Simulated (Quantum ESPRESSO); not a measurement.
# The states of the two spins in FeBO3

Aim: the densities of states of FeBO3 in the lowest state of several starts.

Method: PBEsol; plane waves with GBRV 1.5 PBEsol potentials, no spin-orbit coupling, in Quantum ESPRESSO 7.5.

## 1. Starting point

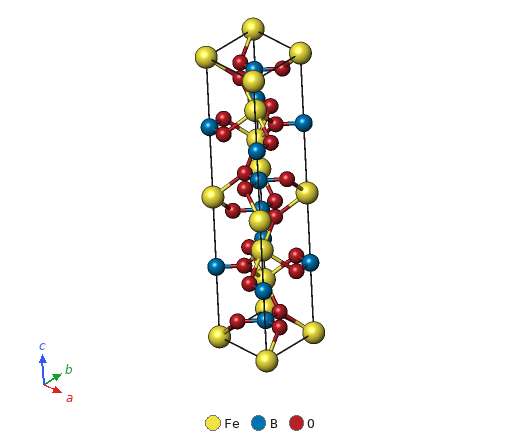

The cell as given, slightly off an axis (iron yellow, boron blue, oxygen red). This picture shows the conventional cell, with its axes. Bonds to atoms that aren't drawn are left out. Some periodic images of atoms are drawn too.

The cell comes from the Crystallography Open Database.

## 2. Ground-state run

This state came out lowest in a comparison of starts that is told elsewhere.

File pw.in:

```
&CONTROL
  calculation = 'scf'
  prefix = 'pwscf'
  outdir = './tmp'
  pseudo_dir = './pseudo'
  disk_io = 'low'
/
&SYSTEM
  ibrav = 0
  celldm(1) = 8
  nat = 10
  ntyp = 4
  ecutwfc = 40
  ecutrho = 280
  nbnd = 54
  occupations = 'smearing'
  smearing = 'fd'
  degauss = 0.00367493
  nspin = 2
  starting_magnetization(1) = 0.25
  starting_magnetization(2) = -0.25
  starting_magnetization(3) = 0
  starting_magnetization(4) = 0
/
&ELECTRONS
  conv_thr = 2d-08
  electron_maxstep = 150
  mixing_beta = 0.3
/
ATOMIC_SPECIES
Fe1    55.8450 fe_pbesol_v1.5.uspp.F.UPF
Fe2    55.8450 fe_pbesol_v1.5.uspp.F.UPF
B      10.8100 b_pbesol_v1.4.uspp.F.UPF
O      15.9990 o_pbesol_v1.2.uspp.F.UPF
CELL_PARAMETERS alat
   0.5463670657824    0.3154451724974    1.1411583635084
  -0.5463670657824    0.3154451724974    1.1411583635084
   0.0000000000000   -0.6308903450185    1.1411583635084
ATOMIC_POSITIONS crystal
Fe1     0.0000000000    0.0000000000    0.0000000000
Fe2     0.5000000000    0.5000000000    0.5000000000
B       0.2500000000    0.2500000000    0.2500000000
B       0.7500000000    0.7500000000    0.7500000000
O       0.5481000000    0.9519000000    0.2500000000
O       0.2500000000    0.5481000000    0.9519000000
O       0.9519000000    0.2500000000    0.5481000000
O       0.4519000000    0.0481000000    0.7500000000
O       0.7500000000    0.4519000000    0.0481000000
O       0.0481000000    0.7500000000    0.4519000000
K_POINTS automatic
6 6 6 0 0 0
```

Started as:

```console
OMP_NUM_THREADS=1 mpirun -n 4 pw.x -nk 4 -in pw.in > pw.out
```

What it wrote:

```text
Program PWSCF v.7.5 starts

     Message from routine setup:
     using ibrav=0 with symmetry is DISCOURAGED, use correct ibrav instead

     K-points division:     npool     =       4
     Subspace diagonalization in iterative solution of the eigenvalue problem:

     bravais-lattice index     =            0
     lattice parameter (alat)  =       8.0000  a.u.
     unit-cell volume          =     604.1928 (a.u.)^3
     number of atoms/cell      =           10
     number of atomic types    =            4
     number of electrons       =        74.00
     number of Kohn-Sham states=           54
     kinetic-energy cutoff     =      40.0000  Ry
     charge density cutoff     =     280.0000  Ry
     scf convergence threshold =      2.0E-08
     mixing beta               =       0.3000
     number of iterations used =            8  plain     mixing
     Exchange-correlation= SLA  PW   PSX  PSC
                           (   1   4  10   8   0   0   0)

     celldm(1)=   8.000000  celldm(2)=   0.000000  celldm(3)=   0.000000
     celldm(4)=   0.000000  celldm(5)=   0.000000  celldm(6)=   0.000000

     crystal axes: (cart. coord. in units of alat)
               a(1) = (   0.546367   0.315445   1.141158 )
               a(2) = (  -0.546367   0.315445   1.141158 )
               a(3) = (   0.000000  -0.630890   1.141158 )

     reciprocal axes: (cart. coord. in units 2 pi/alat)
               b(1) = (  0.915136  0.528354  0.292101 )
               b(2) = ( -0.915136  0.528354  0.292101 )
               b(3) = (  0.000000 -1.056708  0.292101 )

     PseudoPot. # 1 for Fe read from file:
     fe_pbesol_v1.5.uspp.F.UPF
     Pseudo is Ultrasoft + core correction, Zval = 16.0

     PseudoPot. # 2 for Fe read from file:
     fe_pbesol_v1.5.uspp.F.UPF
     Pseudo is Ultrasoft + core correction, Zval = 16.0

     PseudoPot. # 3 for B  read from file:
     b_pbesol_v1.4.uspp.F.UPF
     Pseudo is Ultrasoft + core correction, Zval =  3.0

     PseudoPot. # 4 for O  read from file:
     o_pbesol_v1.2.uspp.F.UPF
     Pseudo is Ultrasoft + core correction, Zval =  6.0

     atomic species   valence    mass     pseudopotential
     Fe1              16.00    55.84500     Fe( 1.00)
     Fe2              16.00    55.84500     Fe( 1.00)
     B                 3.00    10.81000     B ( 1.00)
     O                 6.00    15.99900     O ( 1.00)

     Starting magnetic structure
     atomic species   magnetization
     Fe1             0.250
     Fe2            -0.250
     B               0.000
     O               0.000

      6 Sym. Ops., with inversion, found

   Cartesian axes

     site n.     atom                  positions (alat units)
         1        Fe1    tau(   1) = (   0.0000000   0.0000000   0.0000000  )
         2        Fe2    tau(   2) = (   0.0000000  -0.0000000   1.7117375  )
         3        B      tau(   3) = (   0.0000000  -0.0000000   0.8558688  )
         4        B      tau(   4) = (   0.0000000  -0.0000000   2.5676063  )
         5        O      tau(   5) = (  -0.2206230   0.3154452   1.9970271  )
         6        O      tau(   6) = (  -0.1628720  -0.3487877   1.9970271  )
         7        O      tau(   7) = (   0.3834950   0.0333426   1.9970271  )
         8        O      tau(   8) = (   0.2206230  -0.3154452   1.4264480  )
         9        O      tau(   9) = (   0.1628720   0.3487877   1.4264480  )
        10        O      tau(  10) = (  -0.3834950  -0.0333426   1.4264480  )

     number of k points=    40  Fermi-Dirac smearing, width (Ry)=  0.0037
                       cart. coord. in units 2pi/alat
        k(    1) = (   0.0000000   0.0000000   0.0000000), wk =   0.0046296
        k(    2) = (   0.0000000  -0.1761179   0.0486835), wk =   0.0277778
        k(    3) = (   0.0000000  -0.3522359   0.0973670), wk =   0.0277778
        k(    4) = (  -0.0000000   0.5283538  -0.1460504), wk =   0.0138889
        k(    5) = (  -0.1525226  -0.0880590   0.0973670), wk =   0.0277778
        [... 35 further k-points ...]

     Dense  grid:    47815 G-vectors     FFT dimensions: (  60,  60,  60)

     Smooth grid:    20671 G-vectors     FFT dimensions: (  45,  45,  45)

     Check: negative core charge=   -0.000027
     Generating pointlists ...
     new r_m :   0.1976 (alat units)  1.5811 (a.u.) for type    1
     new r_m :   0.1976 (alat units)  1.5811 (a.u.) for type    2
     new r_m :   0.1344 (alat units)  1.0750 (a.u.) for type    3
     new r_m :   0.1344 (alat units)  1.0750 (a.u.) for type    4

     Initial potential from superposition of free atoms

     starting charge      71.9994, renormalised to      74.0000
     Starting wfcs are   58 randomized atomic wfcs

     Self-consistent Calculation

     iteration #  1     ecut=    40.00 Ry     beta= 0.30
     Davidson diagonalization with overlap
     ethr =  1.00E-02,  avg # of iterations =  4.0

     total energy              =    -706.68204442 Ry
     estimated scf accuracy    <       1.25248013 Ry

     total magnetization       =     0.00 Bohr mag/cell
     absolute magnetization    =     8.92 Bohr mag/cell

     iteration #  2     ecut=    40.00 Ry     beta= 0.30
     Davidson diagonalization with overlap
     ethr =  1.69E-03,  avg # of iterations =  2.0

     total energy              =    -706.82506670 Ry
     estimated scf accuracy    <       0.63543690 Ry

     total magnetization       =     0.00 Bohr mag/cell
     absolute magnetization    =     6.96 Bohr mag/cell

     [... further iterations left out ...]

     iteration # 10     ecut=    40.00 Ry     beta= 0.30
     Davidson diagonalization with overlap
     ethr =  1.94E-08,  avg # of iterations =  2.0

     total energy              =    -706.94987759 Ry
     estimated scf accuracy    <       0.00000122 Ry

     total magnetization       =    -0.00 Bohr mag/cell
     absolute magnetization    =     8.28 Bohr mag/cell

     iteration # 11     ecut=    40.00 Ry     beta= 0.30
     Davidson diagonalization with overlap
     ethr =  1.64E-09,  avg # of iterations =  1.1

     Magnetic moment per site  (integrated on atomic sphere of radius R)
     atom   1 (R=0.198)  charge= 13.0997  magn=  3.7013
     atom   2 (R=0.198)  charge= 13.0997  magn= -3.7013
     atom   3 (R=0.134)  charge=  0.7587  magn= -0.0000
     atom   4 (R=0.134)  charge=  0.7587  magn= -0.0000
     atom   5 (R=0.134)  charge=  3.6515  magn=  0.0000
     atom   6 (R=0.134)  charge=  3.6515  magn=  0.0000
     atom   7 (R=0.134)  charge=  3.6515  magn=  0.0000
     atom   8 (R=0.134)  charge=  3.6515  magn=  0.0000
     atom   9 (R=0.134)  charge=  3.6515  magn=  0.0000
     atom  10 (R=0.134)  charge=  3.6515  magn=  0.0000

     End of self-consistent calculation

     [... lines left out ...]
     the Fermi energy is     8.9838 ev

!    total energy              =    -706.94987785 Ry
     estimated scf accuracy    <       0.00000002 Ry
     smearing contrib. (-TS)   =      -0.00000369 Ry
     internal energy E=F+TS    =    -706.94987415 Ry

     The total energy is F=E-TS. E is the sum of the following terms:
     one-electron contribution =    -375.00909966 Ry
     hartree contribution      =     224.72992163 Ry
     xc contribution           =    -107.19416865 Ry
     ewald contribution        =    -449.47652747 Ry

     total magnetization       =    -0.00 Bohr mag/cell
     absolute magnetization    =     8.28 Bohr mag/cell

     convergence has been achieved in  11 iterations

=------------------------------------------------------------------------------=
   JOB DONE.
=------------------------------------------------------------------------------=
```

Run time: 44 s. Hardware: 4 MPI ranks of AMD EPYC 9R14 (Zen 4), shared host; peak memory 0.75 GiB; 2.9 min of CPU time.

Spin moment in the atom's sphere by atom:

```
atom  spin moment in the atom's sphere (μB)
 Fe1                                   3.70
 Fe2                                  -3.70
  B3                                   0.00
  B4                                   0.00
  O5                                   0.00
  O6                                   0.00
  O7                                   0.00
  O8                                   0.00
  O9                                   0.00
 O10                                   0.00
```

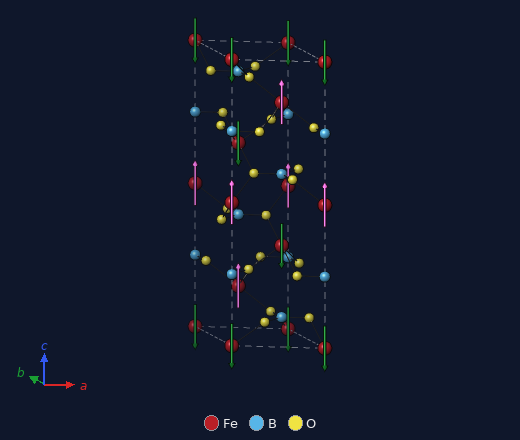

Spin moment in the atom's sphere as arrows, the longest 3.70 μB. Up and down stand for the sign. Arrows give size and sign along the axis of quantisation, drawn up and down the page. The two directions have two colours. Bonds to atoms that aren't drawn are left out. Some periodic images of atoms are drawn too.

Numbers from this step:

```yaml
smearing_term_ts: 5.02e-5 eV
magnetization: 0 μB
absolute_magnetization: 8.283 μB
final_state: antiferromagnetic
```

(Part 1 of 2 ends here.)

[Logs and program files are shortened in this print: banners, set-up blocks, solver, clock and traceback lines can be left out without a mark of their own.]

[Logs are printed without paths, hosts, clocks, repeated set-up lines and the standing remarks that a program may print on its own settings, such as how far it seeks lower states.]

[Hosts, paths, dates, database ids (printed as entryN), source tags and the programs' standing remarks are cut or masked in the printed files.]

[Where a cell is said to come from a database of computed structures, the database is the Materials Project.]
